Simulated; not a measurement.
## MoS2 (layers cut from the bulk crystal): band gap by G0W0 on PBEsol

How far does one-shot GW move the PBEsol gap of MoS2 (layers cut from the bulk crystal)?

Calculated with an electronic-structure code; PBEsol, then G0W0 on it, plane waves, PAW.

### Step 1. The structure

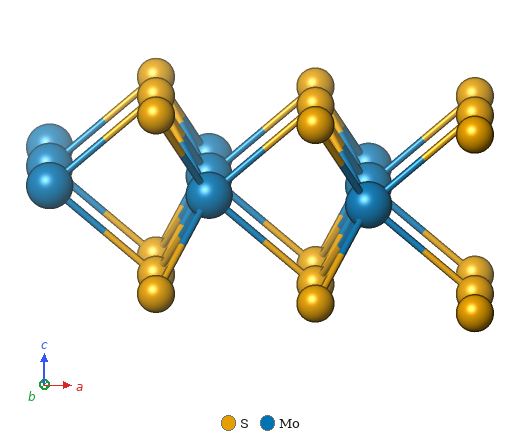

Start, viewed nearly edge on; sulfur orange, molybdenum blue. 3×3×1 cells are drawn. Bonds to atoms that aren't drawn are left out.

The cell holds 3 atoms: 2 S and 1 Mo. Its edges and angles: a = 3.160 Å, b = 3.160 Å, c = 33.400 Å, α = 90.0°, β = 90.0°, γ = 120.0°. It derives from MoS2. Vacuum lies along c.

The start is a generated structure, not a measured one. At the settings of the band run the largest force is still 0.05 eV/Å. The default PAW set here is soft_2. Its files were made with PBE. The Coulomb interaction is cut off across the vacuum.

### Step 2. Relaxation

The structure is relaxed first.

This step: DFT, PBEsol-D3(BJ), plane waves, PAW.

input.yaml

```yaml
crystal:
  lattice:
    - [3.1599999999, 0.0, 0.0]
    - [-1.58, 2.7366402759, 0.0]
    - [0.0, 0.0, 33.4]
  atoms:
    - { symbol: S, position: [0.75000033, 0.24999967, 0.4538750021] }
    - { symbol: Mo, position: [0.08333367, 0.91666633, 0.4999079373] }
    - { symbol: S, position: [0.75000033, 0.24999967, 0.5461249979] }
  periodic: [true, true, false]
kpoints:
  mp_grid: { grid: [9, 9, 1] }
hamiltonian:
  xc: pbesol
  dispersion: d3bj
scf:
  occupations: { method: fermi_dirac, width: 0.02 }
relax:
  f_tol: 0.01
  max_steps: 100
  cell: {}
```

The run is started by

```
$ dft run input.yaml --threads 3 --pin off --max-ram 92160MiB --backend cuda --events-out ev --progress --plain --runs-dir out --devices 1 --max-vram 13GiB
```

Numbers of over 12 decimals in the logs are rounded to 6 here.

Output:

```text
GPUs: using 1 of 1 available (devices: 1).
Engine: dft, x86_64-unknown-linux-gnu
Pseudopotentials: kind: paw
Pseudopotential: S, paw, valence charge 6, recommended cutoff 420 eV (normal), S.paw
Pseudopotential: Mo, paw, valence charge 14, recommended cutoff 420 eV (normal), Mo.paw
Functional definition: PBEsol
  exchange = pbesol_x
  correlation = pbesol_c
device memory: the entry about to start is reckoned to put 1.4 GiB on a device that reports 26.1 GiB free (of which the cap on the GPU budget leaves the run 13.0 GiB)
GPU FFT provider: cuFFT
GPU libraries: cuBLAS 13.8.2, cuFFT 12.4.0, cuSOLVER 12.3.4
Crystal: 3 atoms, lattice volume = 288.836 Å³
Basis set: ecut = 420 eV, 5583 PW (Γ), exchange–correlation on 48×48×450 points (8 copies of the dense FFT grid, shifted against one another)
Bands: 17, of which v1, the nominal top of the filled ones, is band 13 counted from 1 (12 counted from 0)
Symmetry: 6 space group operations
Space group: P3m1 (ITA 156), of the structure as read, at distance tolerance 6.6e-5 Å
k-points: 12 of 81 (time reversal used)
Non-local potential: S, projectors of the file, l = 0: 2, l = 1: 2, l = 2: 2
Non-local potential: Mo, projectors of the file, l = 0: 3, l = 1: 2, l = 2: 2, l = 3: 1
PAW form: soft (Blöchl's): semilocal exchange-correlation on the pseudo side does not see the compensation charge
PAW frozen core: S, regenerated for the run's functional, and the local potential with it (the file was generated under x = pbe(κ = 0.804, μ = 0.219515), c = pbe(β = 0.066725))
PAW frozen core: Mo, regenerated for the run's functional, and the local potential with it (the file was generated under x = pbe(κ = 0.804, μ = 0.219515), c = pbe(β = 0.066725))
PAW one-centre angular grid: S, 110 points (default); XC on 64 Gauss nodes
PAW one-centre angular grid: Mo, 590 points (default); XC on 64 Gauss nodes
Initial density: superposition of atomic densities (neutral atoms: chi_scale 0, normalization atom), corrected by the library's trained network
Initial wavefunctions: pseudopotential atomic-orbital guess
GPU buffer pool allocated for 129600 grid points (all kernels)
GPU transforms: local potential and band sums: pruned to the plane-wave sphere, on 24×24×225
Functional: x = pbesol(κ = 0.804, μ = 0.123457), c = pbesol(β = 0.046)
SCF iter   1: F=—  HF=-6670.863631 eV  |F-HF|=—  |Δ(HF+E_count)|=         —  Δρ=3.16e-3  dr2=3.84e-2  ethr=1.77e-3  ⟨swp⟩=15.8  Hψ=2156  notcnv=0
preconditioner: auto → Resta (q_TF=auto, 1.826 Å⁻¹)  ε∞=2.3  [insulator: Δε(μ)=1.599 eV  Ē_g=8.179 eV  σ=0.020 eV  W_gap=1.00  n_scr=18 (ndim 8)  ℏωp=9.3 eV  f_vac=0.788  D(μ)=0.00/eV (n_scr^D=0)  ε∞_Penn≈2.3  vacuum switching on, ρ_ref=4.9e-3 e/Å³]
SCF iter   2: F=—  HF=-6670.869196 eV  |F-HF|=—  |Δ(HF+E_count)|=   5.56e-3  Δρ=2.49e-3  dr2=3.54e-2  ethr=1.48e-4  ⟨swp⟩=4.3  Hψ=595  notcnv=0
SCF iter   3: F=—  HF=-6670.864732 eV  |F-HF|=—  |Δ(HF+E_count)|=   4.46e-3  Δρ=1.18e-3  dr2=1.79e-3  ethr=1.36e-4  ⟨swp⟩=2.8  Hψ=333  notcnv=0
SCF iter   4: F=—  HF=-6670.866847 eV  |F-HF|=—  |Δ(HF+E_count)|=   2.11e-3  Δρ=3.29e-4  dr2=5.60e-4  ethr=6.90e-6  ⟨swp⟩=3.1  Hψ=493  notcnv=0
SCF iter   5: F=—  HF=-6670.866864 eV  |F-HF|=—  |Δ(HF+E_count)|=   1.71e-5  Δρ=1.51e-4  dr2=3.71e-4  ethr=2.15e-6  ⟨swp⟩=3.0  Hψ=345  notcnv=0
SCF iter   6: F=—  HF=-6670.866861 eV  |F-HF|=—  |Δ(HF+E_count)|=   2.43e-6  Δρ=1.16e-4  dr2=9.68e-5  ethr=1.43e-6  ⟨swp⟩=3.1  Hψ=360  notcnv=0
SCF iter   7: F=—  HF=-6670.866888 eV  |F-HF|=—  |Δ(HF+E_count)|=   2.69e-5  Δρ=1.85e-5  dr2=1.50e-6  ethr=3.72e-7  ⟨swp⟩=2.9  Hψ=339  notcnv=0
SCF iter   8: F=—  HF=-6670.866890 eV  |F-HF|=—  |Δ(HF+E_count)|=   1.63e-6  Δρ=1.02e-5  dr2=2.04e-7  ethr=5.76e-9  ⟨swp⟩=3.1  Hψ=453  notcnv=0
SCF iter   9: F=-6670.866890 eV  HF=-6670.866890 eV  |F-HF|=3.75e-8  |Δ(HF+E_count)|=   1.56e-8  Δρ=3.51e-6  dr2=4.58e-8  ethr=3.85e-10  ⟨swp⟩=7.2  Hψ=1031  notcnv=0
SCF 1 converged in 9 iterations: F = -6670.866890 eV  dr2 = 4.58e-8
  greatest PAW one-centre occupation: 0.999 electrons in one spin orbital (limit 2), on the Mo atom at site 1 (counted from 0), in its partial waves of l = 0
relax step   1: F+E_penalty+E_count = -6670.86688975 eV  Δ(F+E_penalty+E_count) = +0.000e0 eV  max|allowed force component| = 2.173e-1 eV/Å  Δτ_max = 0.0000 Å  P = -2.017 N/m  Ω = 288.836 Å³  fix = [c, alpha, beta]  reactions: c -0.000 N/m  (9 SCF iters, dr2 threshold 1.00e-7 eV, accepted)
[...]
relax step   2: F+E_penalty+E_count = -6670.87905830 eV  Δ(F+E_penalty+E_count) = -1.217e-2 eV  max|allowed force component| = 2.857e-1 eV/Å  Δτ_max = 0.0454 Å  P = +0.474 N/m  Ω = 277.694 Å³  energy of the carried Pulay correction = +1.671e-4 eV  fix = [c, alpha, beta]  reactions: c +0.000 N/m  (9 SCF iters, dr2 threshold 3.00e-7 eV, accepted)
[...]
relax step   3: F+E_penalty+E_count = -6670.88616992 eV  Δ(F+E_penalty+E_count) = -7.112e-3 eV  max|allowed force component| = 2.589e-2 eV/Å  Δτ_max = 0.0202 Å  P = -0.119 N/m  Ω = 281.189 Å³  energy of the carried Pulay correction = +1.140e-4 eV  fix = [c, alpha, beta]  reactions: c -0.000 N/m  (8 SCF iters, dr2 threshold 3.00e-7 eV, accepted)
[...]
relax step   4: F+E_penalty+E_count = -6670.88621387 eV  Δ(F+E_penalty+E_count) = -4.396e-5 eV  max|allowed force component| = 3.290e-3 eV/Å  Δτ_max = 0.0007 Å  P = -0.019 N/m  Ω = 281.011 Å³  energy of the carried Pulay correction = +1.167e-4 eV  fix = [c, alpha, beta]  reactions: c -0.000 N/m  (6 SCF iters, dr2 threshold 4.19e-8 eV, accepted)
[...]
relax step   5: F+E_penalty+E_count = -6670.88609378 eV  Δ(F+E_penalty+E_count) = +1.201e-4 eV  max|allowed force component| = 3.271e-3 eV/Å  Δτ_max = 0.0000 Å  P = -0.019 N/m  Ω = 281.011 Å³  fix = [c, alpha, beta]  reactions: c -0.000 N/m  stress off target by 1.91e-2 N/m on what of the cell is left free  SCF on the basis re-selected at this cell (its energy is not comparable with the rows above)  (8 SCF iters)
basis re-selected at this cell: Δ(F+E_penalty+E_count) = +1.201e-4 eV, ΔP = -0.000 N/m vs the last step (what re-selecting the basis moved, of the pressure what is left beyond the Pulay correction that the steps carried, after the strain that the cell walked since its last selection, with what the two solves' SCF thresholds leave and, on support functions, any second-order correction that the steps lacked; it is no m [...]
SCF converged after 8 iterations
Free energy (F): -6670.886094 eV
Harris-Foulkes:  -6670.886094 eV  (|F-HF|=8.00e-11)
Internal energy: -6670.886094 eV  (E = F + TS)
E sigma→0 (E₀):  -6670.886094 eV
Fermi energy:    -4.989517 eV
--- Per-component energies (eV) ---
  E_band       = -576.473442
  E_kinetic    = 657.634928
  E_local      = -52104.120981  (includes V_loc(G=0)·N_el)
  E_nonlocal   = 201.464421
  E_hartree    = 25614.204018
  E_xc         = -376.064198
  E_vxc        = -405.044455  (∫ρ·V_xc dr)
  E_paw        = -4311.981025  (= ΣΔE_a)
  E_vpaw       = -154.815534  (= ΣTr[D̂ρ^β])
  E_aug_tail   = 0.000033  (compensation charges beyond the density's cutoff)
  E_ewald      = 23648.392954
  E_disp       = -0.749441  (pairwise vdW)
  E_core_change = 0.333198  (= ΣΔE_core)
  E_smearing   = -0.000000  (= −TS)
  E_closure    = 0.000000  (closes the sum)
  Σ components = -6670.886094   (vs F -6670.886094, Δ=0.00e0)
--- Forces (eV/Å), atoms counted from 1 ---
  atom   1  S      0.00000000    -0.00000000     0.00224536
  atom   2  Mo     0.00000000    -0.00000000     0.00102559
  atom   3  S      0.00000000    -0.00000000    -0.00327081
  max |Σ_I F_I| component: 1.45e-7 eV/Å
--- 2D stress c σ (N/m, compression-positive) ---
       -0.019128       0.000000       0.000000
        0.000000      -0.019128      -0.000000
        0.000000      -0.000000      -0.000000
  P = ½ c Tr σ = -0.0191 N/m
--- Band table (eV; the first three rows and the last of 12) ---
  k-point 0: bands = [... 9 lower, -7.8750, -7.3541, -7.3541, -6.1013, -2.9855, -2.9855, -2.7230, -2.7230]
  k-point 1: bands = [... 9 lower, -8.3217, -7.6549, -7.0176, -6.1755, -3.2442, -3.2004, -2.9403, -2.6625]
  k-point 2: bands = [... 9 lower, -8.2619, -7.7810, -7.1946, -6.6074, -3.7530, -3.3447, -3.0281, -2.0579]
  k-point 11: bands = [... 9 lower, -9.5147, -8.9436, -8.1761, -5.9366, -4.0413, -2.9300, -2.1769, -0.7013]
--- Relaxed structure (4 steps of the walk, 4 accepted, 1 SCFs on fresh bases) ---
  F+E_penalty+E_count = -6670.88609378 eV   max|allowed force component| = 3.271e-3 eV/Å   (the final SCF, on the basis selected at the relaxed cell)
  cell:  # Å, volume = 281.0110 Å³
    - [3.116902, 2.847376583720288e-11, 0]
    - [-1.558451, 2.699316, 0]
    - [0, 0, 33.4]
  atoms:
    - { symbol: S, position: [0.75, 0.250000, 0.453139] }
    - { symbol: Mo, position: [0.083333, 0.916667, 0.499969] }
    - { symbol: S, position: [0.75, 0.250000, 0.546800] }
```

Run time: 17 s. Hardware: 1 × NVIDIA H100 80GB HBM3 (shared by 6 runs) with 3 threads of AMD EPYC 7R13 (Zen 3), shared host; peak memory 0.98 GiB.

Relaxation path:

```csv
step,energy less that of the first step (eV),largest force component (eV/Å),volume (Å³)
1,0.0000,0.2173,288.84
2,-0.0122,0.2857,277.69
3,-0.0193,0.0259,281.19
4,-0.0193,0.0033,281.01
5*,-0.0192,0.0033,281.01
```

Relaxation steps marked * repeat the geometry before them on a plane-wave basis chosen anew for their cell, so energy and pressure can jump there.

Forces are held to the 6 operations that the run works with; a distortion that breaks them can't arise in this run.

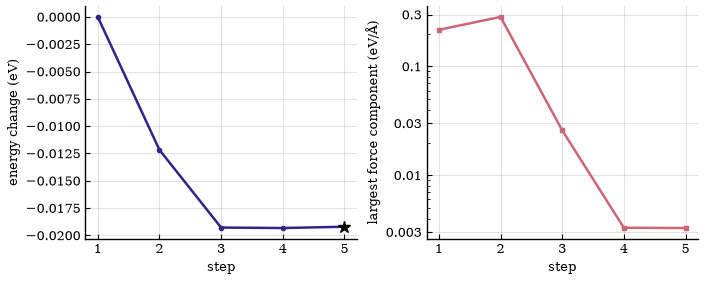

Energy and largest force along the relaxation. Stars mark steps on a basis chosen anew.

```csv
cell as run,before,after,change
a (Å),3.160,3.117,-1.4 %
b (Å),3.160,3.117,-1.4 %
```

The atoms that moved most (Å, along periodic axes as changes of fractional coordinates times the final cell, across vacuum about the mean position):

```csv
atom,dx,dy,dz,length
S1,0.000,0.000,-0.025,0.025
S3,0.000,0.000,0.023,0.023
```

The relaxed structure:

```xyz
3
Lattice="3.1169 0.0000 0.0000 -1.5585 2.6993 0.0000 0.0000 0.0000 33.4000" Properties=species:S:1:pos:R:3
S     1.9481    0.6748   15.1349
Mo   -1.1688    2.4744   16.6990
S     1.9481    0.6748   18.2631
```

The program's warnings for this run: band table not solved further.

### Step 3. The PBEsol band structure

Levels along a band path and on the mesh show where this functional puts the band edges.

This step: DFT, PBEsol, plane waves, PAW.

The cell differs from the one that the last finished run ended in (c 33.400 → 29.500 Å).

input.yaml

```yaml
crystal:
  lattice:
    - [3.1169016631, 0.0, 0.0]
    - [-1.5584508316, 2.6993160213, 0.0]
    - [0.0, 0.0, 29.5]
  atoms:
    - { symbol: S, position: [0.75, 0.25, 0.4469784991] }
    - { symbol: Mo, position: [0.0833333333, 0.9166666667, 0.499998919] }
    - { symbol: S, position: [0.75, 0.25, 0.5530215009] }
  periodic: [true, true, false]
kpoints:
  mp_grid: { grid: [9, 9, 1] }
  band_path:
    path:
      - [0, 0, 0]
      - [0.5, 0, 0]
      - [0.3333333333333, 0.3333333333333, 0]
      - [0, 0, 0]
    npoints: 10
hamiltonian:
  xc: pbesol
scf:
  occupations: { method: fermi_dirac, width: 0.02 }
  n_extra_bands: 5
output:
  eigenvalues: true
  forces: true
  stress: true
  write_density: true
  write_potential: true
  elf: true
  volumetric_format: npy
```

Output:

```text
Warning: the atoms were moved onto the symmetric positions of the space group found under crystal.symmetry.tolerance 1.0e-5 (fractional; no operation is sought that the atoms, as they stand in a round, miss by more than twice it, and no atom is moved by as much as it), and the run uses the moved positions. Before a round's move an operation carried an atom to 4.25e-5 Å from where it should land, the largest such dist [...]
[...]
GPUs: using 1 of 1 available (devices: 1).
[...]
GPU FFT provider: cuFFT
GPU libraries: cuBLAS 13.8.2, cuFFT 12.4.0, cuSOLVER 12.3.4
Crystal: 3 atoms, lattice volume = 248.198 Å³
Basis set: ecut = 420 eV, 4803 PW (Γ), exchange–correlation on 48×48×400 points (8 copies of the dense FFT grid, shifted against one another)
Bands: 18, of which v1, the nominal top of the filled ones, is band 13 counted from 1 (12 counted from 0)
Symmetry: 12 space group operations
[...]
k-points: 12 of 81 (time reversal used)
[...]
GPU buffer pool allocated for 115200 grid points (all kernels)
[...]
SCF iter   1: F=—  HF=-6670.133663 eV  |F-HF|=—  |Δ(HF+E_count)|=         —  Δρ=3.44e-3  dr2=4.02e-2  ethr=1.77e-3  ⟨swp⟩=17.1  Hψ=2359  notcnv=0
[...]
SCF iter   8: F=-6670.136654 eV  HF=-6670.136654 eV  |F-HF|=5.53e-9  |Δ(HF+E_count)|=   4.77e-8  Δρ=7.64e-7  dr2=7.48e-10  ethr=3.85e-10  ⟨swp⟩=26.0  Hψ=2553  notcnv=0
SCF 1 converged in 8 iterations: F = -6670.136654 eV  dr2 = 7.48e-10
[...]
NSCF: frozen V_eff on 31 k-points, pencils in batches of 32, up to order 80
SCF converged after 8 iterations
Free energy (F): -6670.136654 eV
[...]
Internal energy: -6670.136654 eV  (E = F + TS)
E sigma→0 (E₀):  -6670.136654 eV
Fermi energy:    -4.989515 eV
[...]
--- Forces (eV/Å), atoms counted from 1 ---
  atom   1  S     -0.00000000     0.00000000    -0.05034272
  atom   2  Mo     0.00000000     0.00000000     0.00000000
  atom   3  S      0.00000000     0.00000000     0.05034272
  max |Σ_I F_I| component: 7.86e-17 eV/Å
--- 2D stress c σ (N/m, compression-positive) ---
        1.454806       0.000000       0.000000
        0.000000       1.454806       0.000000
        0.000000       0.000000       0.000000
  P = ½ c Tr σ = 1.4548 N/m
--- Band table (eV; the first three rows and the last of 12) ---
  k-point 0: bands = [... 9 lower, -7.8750, -7.3541, -7.3541, -6.1013, -2.9855, -2.9855, -2.7230, -2.7230, ... 1 higher]
  k-point 1: bands = [... 9 lower, -8.3217, -7.6549, -7.0176, -6.1754, -3.2442, -3.2004, -2.9403, -2.6625, ... 1 higher]
  k-point 2: bands = [... 9 lower, -8.2619, -7.7810, -7.1946, -6.6074, -3.7530, -3.3447, -3.0281, -2.0579, ... 1 higher]
  k-point 11: bands = [... 9 lower, -9.5147, -8.9436, -8.1761, -5.9366, -4.0413, -2.9300, -2.1769, -0.7013, ... 1 higher]
```

Elapsed: 9.3 s, on 1 × NVIDIA H100 80GB HBM3 (shared by 6 runs) with 3 threads; peak memory 1 GiB.

In the SCF lines HF is the Harris–Foulkes energy and dr2 the Hartree energy of the density residual, in eV; the loop may stop once dr2 is under the threshold and the program's other checks hold. Hψ counts applications of the Hamiltonian.

This step gave:

| Item | Value |
| --- | --- |
| filled bands | 13 |
| gap | 1.895 eV |
| valence top at | K |
| conduction bottom at | K |
| least direct gap | 1.895 eV |
| cell height | 29.5 Å |
| thickness between outer atoms | 3.128 Å |
| ionisation potential (top face) | 5.937 eV |
| electron affinity (top face) | 4.041 eV |

Over mesh and path the gap is 1.895 eV, direct, at k = (0.333, 0.333, 0.000). The program's warnings for this run: structure snapped to symmetry.

The electronic bands at the labelled points (eV, zero at the top of the highest nominally filled band):

```csv
point,band 10,band 11,band 12,band 13,band 14,band 15,band 16,band 17
Γ,-1.94,-1.42,-1.42,-0.16,2.95,2.95,3.21,3.21
M,-3.20,-1.99,-0.83,-0.68,2.49,2.97,3.96,4.52
K,-3.58,-3.01,-2.24,0.00,1.90,3.01,3.76,5.24
Γ,-1.94,-1.42,-1.42,-0.16,2.95,2.95,3.21,3.21
```

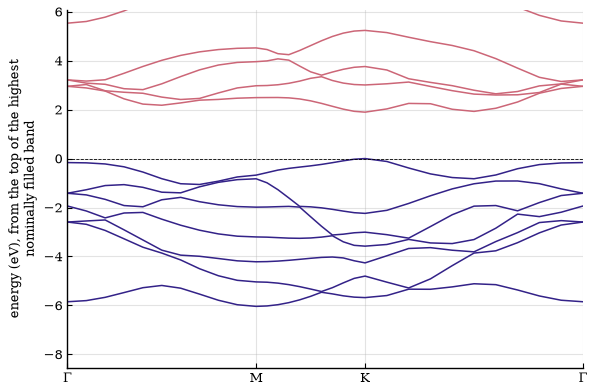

Electronic bands along the path; lines of filled and empty bands in two colours.

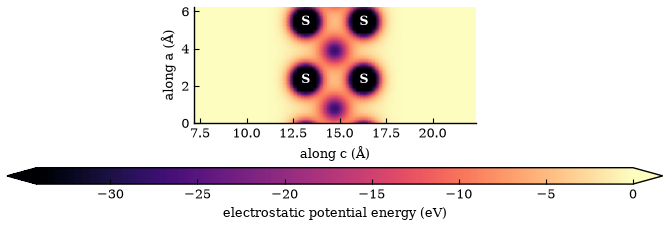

Electrostatic potential energy in the ca plane at fractional y = 0.250, with atoms of S within 0.2 Å of it. With pseudopotentials it is smooth inside the atoms' cores, unlike the true potential. The far vacuum is left out of the map.

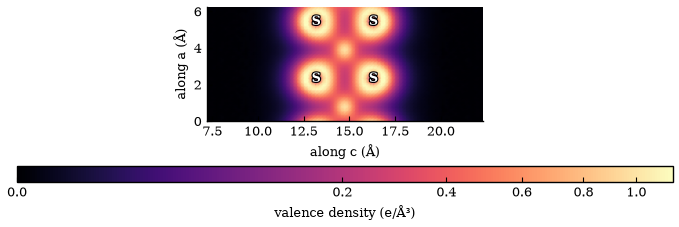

Valence density in the ca plane at fractional y = 0.250, with atoms of S within 0.2 Å of it. It is the smooth field of the valence electrons, not physical close to the nuclei. The colour scale is stretched toward low values. The far vacuum is left out of the map.

(Part 1 of 2 ends here.)

[Paths, hosts, dates, memory and timing lines, banners, echoed tables and standing remarks are left out of the program output.]

[Logs are printed without paths, hosts, clocks, repeated set-up lines and the standing remarks that a program may print on its own settings, such as how far it seeks lower states.]

[Runs of the session that timed out or met a known fault of the program may be left out.]

[Cells called generated may have been cut or substituted from an entry of the Crystallography Open Database or the Materials Project.]

[Hosts, paths, dates, database ids (printed as entryN), source tags and the programs' standing remarks are cut or masked in the printed files.]
